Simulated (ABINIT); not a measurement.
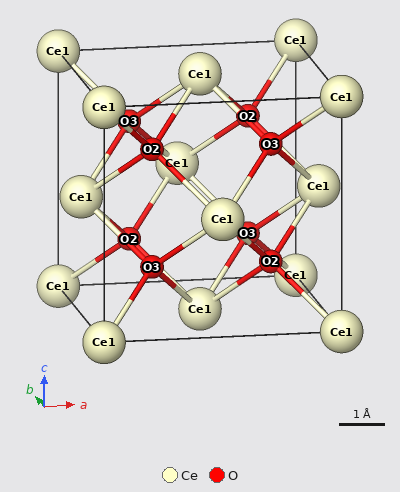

*The input geometry (ball-and-stick view of the cell 4 times as large as that of the calculation, set on its symmetry axes, seen slightly off an axis; atoms are numbered from 1 in the order of the input).*

## Single-point calculation of CeO₂ (part 1 of 3)

System: CeO₂ (Fm-3m, 3 atoms in the cell).
Method: Kohn-Sham DFT of a periodic cell, PBE, JTH PAW PBE v2.0, spin-polarised (ABINIT 10.8.3).

The structure derives from an entry of the Crystallography Open Database.

**The input**
```
# Pseudopotentials
pp_dirpath "./"
pseudos "Ce.GGA_PBE-JTH.xml, O.GGA_PBE-JTH.xml"

# Structure
acell 7.225440588 7.225440588 7.225440588
rprim
     0.0000000000     0.7071067812     0.7071067812
     0.7071067812     0.0000000000     0.7071067812
     0.7071067812     0.7071067812     0.0000000000
ntypat 2
znucl 58 8
natom 3
typat 1 2 2
xred
     0.0000000000     0.0000000000     0.0000000000
     0.7500000000     0.7500000000     0.7500000000
     0.2500000000     0.2500000000     0.2500000000

# Plane-wave basis
ecut 25.0
pawecutdg 47.0

# k points
kptopt 1
ngkpt 5 5 5
nshiftk 1
shiftk 0.0 0.0 0.0

# Exchange and correlation
ixc 11

# Bands and occupations
nband 20
occopt 3
tsmear 0.00183747

# Spin
nsppol 2
spinat
     0.0000000000     0.0000000000     1.0000000000
     0.0000000000     0.0000000000     0.0000000000
     0.0000000000     0.0000000000     0.0000000000

# SCF cycle
nstep 100
tolvrs 1.0e-9

# Output
iomode 3
prtwf 0
prteig 0
prtebands 0
prtvol 2
prtden 1
prtvha 1
prtvclmb 1
prtpot 1
```

Run as:
```bash
abinit run.abi > log 2>&1
```

**Output**
```
.Version 10.8.3 of ABINIT
 Symmetries : space group Fm -3 m (#225); Bravais cF (face-center cubic)
================================================================================
 Values of the parameters that define the memory need of the present run
     intxc =       0    ionmov =       0      iscf =      17    lmnmax =      32
     lnmax =       8     mgfft =      36  mpssoang =       4    mqgrid =    3001
     natom =       3  nloc_mem =       2    nspden =       2   nspinor =       1
    nsppol =       2      nsym =      48    n1xccc =       1    ntypat =       2
    occopt =       3   xclevel =       2
       mpw =        1607          nfft =       46656          nkpt =          10
 PAW method is used; the additional fine FFT grid is defined by:
   mgfftf=        48    nfftf =    110592
================================================================================
================================================================================

--------------------------------------------------------------------------------
------------- Echo of variables that govern the present computation ------------
--------------------------------------------------------------------------------
 -outvars: echo values of preprocessed input variables --------
            acell      7.2254405880E+00  7.2254405880E+00  7.2254405880E+00 Bohr
              amu      1.40115000E+02  1.59994000E+01
             ecut      2.50000000E+01 Hartree
              ixc          11
         kptrlatt        5    0    0      0    5    0      0    0    5
          kptrlen      3.61272029E+01
            natom           3
            nband          20
            ngfft          36      36      36
          ngfftdg          48      48      48
             nkpt          10
           nspden           2
           nsppol           2
            nstep         100
             nsym          48
           ntypat           2
           occopt           3
        pawecutdg      4.70000000E+01 Hartree
         pawxcdev           0
        prtebands           0
           prteig           0
           prtpot           1
         prtvclmb           1
           prtvha           1
           prtvol           2
            prtwf           0
            rprim      0.0000000000E+00  7.0710678120E-01  7.0710678120E-01
                       7.0710678120E-01  0.0000000000E+00  7.0710678120E-01
                       7.0710678120E-01  7.0710678120E-01  0.0000000000E+00
          spgroup         225
           spinat      0.0000000000E+00  0.0000000000E+00  1.0000000000E+00
                       0.0000000000E+00  0.0000000000E+00  0.0000000000E+00
                       0.0000000000E+00  0.0000000000E+00  0.0000000000E+00
           tolvrs      1.00000000E-09
           tsmear      1.83747000E-03 Hartree
            typat      1  2  2
           useylm           1
           xangst      0.0000000000E+00  0.0000000000E+00  0.0000000000E+00
                       4.0554749973E+00  4.0554749973E+00  4.0554749973E+00
                       1.3518249991E+00  1.3518249991E+00  1.3518249991E+00
            xcart      0.0000000000E+00  0.0000000000E+00  0.0000000000E+00
                       7.6637370554E+00  7.6637370554E+00  7.6637370554E+00
                       2.5545790185E+00  2.5545790185E+00  2.5545790185E+00
             xred      0.0000000000E+00  0.0000000000E+00  0.0000000000E+00
                       7.5000000000E-01  7.5000000000E-01  7.5000000000E-01
                       2.5000000000E-01  2.5000000000E-01  2.5000000000E-01
            znucl       58.00000    8.00000

================================================================================

 chkinp: Checking input parameters for consistency.

================================================================================
== DATASET  1 ==================================================================

--- !DatasetInfo
iteration_state: {dtset: 1, }
dimensions: {natom: 3, nkpt: 10, mband: 20, nsppol: 2, nspinor: 1, nspden: 2, mpw: 1607, }
cutoff_energies: {ecut:  25.0, pawecutdg:  47.0, }
electrons: {nelect:   2.40000000E+01, charge:   0.00000000E+00, occopt:   3.00000000E+00, tsmear:   1.83747000E-03, }
meta: {optdriver: 0, ionmov: 0, optcell: 0, iscf: 17, paral_kgb: 0, }
...

 Exchange-correlation functional for the present dataset will be:
  GGA: Perdew-Burke-Ernzerhof functional - ixc=11
  J.P.Perdew, K.Burke, M.Ernzerhof, PRL 77, 3865 (1996)

 Real(R)+Recip(G) space primitive vectors, cartesian coordinates (Bohr,Bohr^-1):
 R(1)=  0.0000000  5.1091580  5.1091580  G(1)= -0.0978635  0.0978635  0.0978635
 R(2)=  5.1091580  0.0000000  5.1091580  G(2)=  0.0978635 -0.0978635  0.0978635
 R(3)=  5.1091580  5.1091580  0.0000000  G(3)=  0.0978635  0.0978635 -0.0978635
 Unit cell volume ucvol=  2.6673377E+02 bohr^3
 Angles (23,13,12)=  6.00000000E+01  6.00000000E+01  6.00000000E+01 degrees

 Coarse grid specifications (used for wave-functions):

 getcut: wavevector=  0.0000  0.0000  0.0000  ngfft=  36  36  36
         ecut(hartree)=     25.000   => boxcut(ratio)=   2.21362

 getcut : COMMENT -
  Note that boxcut > 2.2 ; recall that boxcut=Gcut(box)/Gcut(sphere) = 2
  is sufficient for exact treatment of convolution.
  Such a large boxcut is a waste : you could raise ecut
  e.g. ecut=   30.625705 Hartrees makes boxcut=2

 Fine grid specifications (used for densities):

 getcut: wavevector=  0.0000  0.0000  0.0000  ngfft=  48  48  48
         ecut(hartree)=     47.000   => boxcut(ratio)=   2.15260

--- Pseudopotential description ------------------------------------------------
- pspini: atom type   1  psp file is ./Ce.GGA_PBE-JTH.xml
 Pseudopotential format is: paw10
 basis_size (lnmax)=  8 (lmn_size= 32), orbitals=   0   0   1   1   2   2   3   3
 Spheres core radius: rc_sph= 2.50512432
 Shapefunction is SIN type: shapef(r)=[sin(pi*r/rshp)/(pi*r/rshp)]**2
 Radius for shape functions =  2.20460234
 Compensation charge density is not taken into account in XC energy/potential

- pspini: atom type   2  psp file is ./O.GGA_PBE-JTH.xml
 Pseudopotential format is: paw10
 basis_size (lnmax)=  4 (lmn_size=  8), orbitals=   0   0   1   1
 Spheres core radius: rc_sph= 1.41465230
 Shapefunction is SIN type: shapef(r)=[sin(pi*r/rshp)/(pi*r/rshp)]**2
 Radius for shape functions =  1.20231231
 Compensation charge density is not taken into account in XC energy/potential

   8.88351861E+02                                ecore*ucvol(ha*bohr**3)
--------------------------------------------------------------------------------

================================================================================

--- !BeginCycle
iteration_state: {dtset: 1, }
solver: {iscf: 17, nstep: 100, nline: 4, wfoptalg: 10, }
tolerances: {tolvrs: 1.00E-09, }
...

     iter   Etot(hartree)      deltaE(h)  residm     nres2   difmagsph maxmagsph
 ETOT  1  -66.521214826378    -6.652E+01 3.369E+01 9.234E+02 5.762E-01 5.762E-01
 ETOT  2  -75.567143315993    -9.046E+00 4.562E+01 1.297E+03 5.838E-01 8.251E-02
 ETOT  3  -73.831845860207     1.735E+00 1.750E+01 9.773E+02 4.952E-02 3.299E-02
 ETOT  4  -73.709755431476     1.221E-01 1.325E+00 8.441E+02 1.740E-02 1.559E-02
 ETOT  5  -73.163255156497     5.465E-01 5.355E-01 5.993E+02 1.217E-02 9.406E-03
 ETOT  6  -72.107693870971     1.056E+00 7.466E-01 1.491E+02 3.356E-03 1.236E-02
 ETOT  7  -72.135922468056    -2.823E-02 1.444E-01 1.195E+02 2.290E-03 1.138E-02
 ETOT  8  -72.118377083267     1.755E-02 6.520E-02 1.196E+02 2.650E-03 9.646E-03
 ETOT  9  -71.778831488163     3.395E-01 8.901E-01 2.310E+01 1.695E-03 1.134E-02
 ETOT 10  -72.016620719382    -2.378E-01 1.953E+00 1.036E+03 2.196E-01 2.309E-01
 ETOT 11  -72.611450598962    -5.948E-01 1.029E+00 3.370E+03 6.021E-02 1.707E-01
 ETOT 12  -72.334208808403     2.772E-01 1.577E-01 2.031E+03 2.941E-01 4.648E-01
 ETOT 13  -72.639468686873    -3.053E-01 1.869E-01 3.687E+03 1.659E-01 2.990E-01
 ETOT 14  -72.008146421862     6.313E-01 2.959E-01 8.624E+02 3.355E-01 6.345E-01
 ETOT 15  -72.054511033293    -4.636E-02 2.381E-01 9.734E+02 1.051E-01 7.396E-01
 ETOT 16  -71.819353657792     2.352E-01 9.311E-01 2.174E+01 7.167E-01 2.290E-02
 ETOT 17  -71.809457057777     9.897E-03 4.061E-02 3.800E+00 1.543E-02 7.463E-03
 ETOT 18  -71.807608283817     1.849E-03 2.741E-02 5.579E+00 7.800E-03 4.011E-03
 ETOT 19  -71.816350652264    -8.742E-03 3.654E-02 4.314E+00 7.405E-03 7.068E-03
 ETOT 20  -71.808182100450     8.169E-03 1.273E-02 1.691E+00 8.577E-03 1.564E-02
 ETOT 21  -71.805796443799     2.386E-03 2.176E-02 6.046E-01 6.975E-03 2.262E-02
 ETOT 22  -71.808117742891    -2.321E-03 9.298E-03 4.818E+00 8.932E-03 2.984E-02
 ETOT 23  -71.807919799639     1.979E-04 6.652E-03 4.084E+00 3.168E-03 2.667E-02
 ETOT 24  -71.804222750293     3.697E-03 9.114E-04 7.029E-01 1.275E-02 1.392E-02
 ETOT 25  -71.803614410762     6.083E-04 1.369E-03 1.594E-02 8.450E-03 5.468E-03
 ETOT 26  -71.803745900686    -1.315E-04 4.474E-03 7.381E-02 2.801E-03 2.667E-03
 ETOT 27  -71.803678485234     6.742E-05 7.987E-03 1.042E-02 7.759E-04 1.891E-03
 ETOT 28  -71.803684550974    -6.066E-06 1.472E-03 3.866E-03 7.071E-04 1.451E-03
 ETOT 29  -71.803684208722     3.423E-07 1.265E-02 1.628E-03 5.288E-04 9.220E-04
 ETOT 30  -71.803682185477     2.023E-06 1.195E-02 6.606E-05 3.149E-04 6.071E-04
 ETOT 31  -71.803682625205    -4.397E-07 1.230E-02 1.920E-04 3.438E-04 2.633E-04
 ETOT 32  -71.803682570523     5.468E-08 1.344E-03 1.747E-05 7.095E-05 1.991E-04
 ETOT 33  -71.803682607861    -3.734E-08 5.282E-03 2.037E-05 9.196E-05 1.359E-04
 ETOT 34  -71.803682634055    -2.619E-08 7.321E-04 7.803E-06 6.865E-05 6.725E-05
 ETOT 35  -71.803682631455     2.600E-09 1.719E-03 1.608E-06 3.376E-05 3.349E-05
 ETOT 36  -71.803682631769    -3.140E-10 2.642E-04 1.233E-07 2.596E-05 7.639E-06
 ETOT 37  -71.803682631999    -2.300E-10 5.271E-04 1.045E-07 8.746E-06 1.216E-06
 ETOT 38  -71.803682631922     7.704E-11 8.296E-05 8.593E-09 3.864E-07 8.292E-07
 ETOT 39  -71.803682631952    -3.008E-11 1.278E-04 1.410E-08 2.356E-06 1.527E-06
 ETOT 40  -71.803682631941     1.015E-11 2.367E-05 9.771E-10 1.081E-06 6.864E-07

 At SCF step   40       nres2   =  9.77E-10 < tolvrs=  1.00E-09 =>converged.

 Cartesian components of stress tensor (hartree/bohr^3)
  sigma(1 1)= -2.97461716E-04  sigma(3 2)=  0.00000000E+00
  sigma(2 2)= -2.97461716E-04  sigma(3 1)=  0.00000000E+00
  sigma(3 3)= -2.97461716E-04  sigma(2 1)=  0.00000000E+00

--- !ResultsGS
iteration_state: {dtset: 1, }
comment   : Summary of ground state results
lattice_vectors:
- [  0.0000000,   5.1091580,   5.1091580, ]
- [  5.1091580,   0.0000000,   5.1091580, ]
- [  5.1091580,   5.1091580,   0.0000000, ]
lattice_lengths: [   7.22544,    7.22544,    7.22544, ]
lattice_angles: [ 60.000,  60.000,  60.000, ] # degrees, (23, 13, 12)
lattice_volume:   2.6673377E+02
convergence: {deltae:  1.015E-11, res2:  9.771E-10, residm:  2.367E-05, diffor: null, }
etotal    :  -7.18036826E+01
entropy   :   0.00000000E+00
fermie    :   2.94524845E-01
cartesian_stress_tensor: # hartree/bohr^3
- [ -2.97461716E-04,   0.00000000E+00,   0.00000000E+00, ]
- [  0.00000000E+00,  -2.97461716E-04,   0.00000000E+00, ]
- [  0.00000000E+00,   0.00000000E+00,  -2.97461716E-04, ]
pressure_GPa:   8.7516E+00
xred      :
- [  0.0000E+00,   0.0000E+00,   0.0000E+00, Ce]
- [  7.5000E-01,   7.5000E-01,   7.5000E-01,  O]
- [  2.5000E-01,   2.5000E-01,   2.5000E-01,  O]
cartesian_forces: # hartree/bohr
- [ -0.00000000E+00,  -0.00000000E+00,  -0.00000000E+00, ]
- [ -0.00000000E+00,  -0.00000000E+00,  -0.00000000E+00, ]
- [ -0.00000000E+00,  -0.00000000E+00,  -0.00000000E+00, ]
force_length_stats: {min:   0.00000000E+00, max:   0.00000000E+00, mean:   0.00000000E+00, }
...

 Integrated electronic and magnetization densities in atomic spheres:
 ------------------------------------------------------------------------------------------------------------
 Radius=ratsph(iatom), smearing ratsm=  0.0000. Diff(up-dn)=approximate z local magnetic moment.
    Atom    Radius    up_density   dn_density  Total(up+dn)  Diff(up-dn)
    1 Ce   2.50512     4.514985     4.514985      9.029970     0.000000
    2  O   1.41465     2.278872     2.278872      4.557744    -0.000001
    3  O   1.41465     2.278872     2.278872      4.557744    -0.000001
 ------------------------------------------------------------------------------------------------------------
  Sum:                 9.072728     9.072729     18.145457    -0.000001
 Total magnetization (from the atomic spheres):               -0.000001
 Total magnetization (exact up - dn):                          0.000000

================================================================================

 ----iterations are completed or convergence reached----
```

Cost: the PBE single point behind this (3 atoms in its input) took 1.7 min of wall time on one thread of Arm Neoverse V1. The host was shared with other jobs.
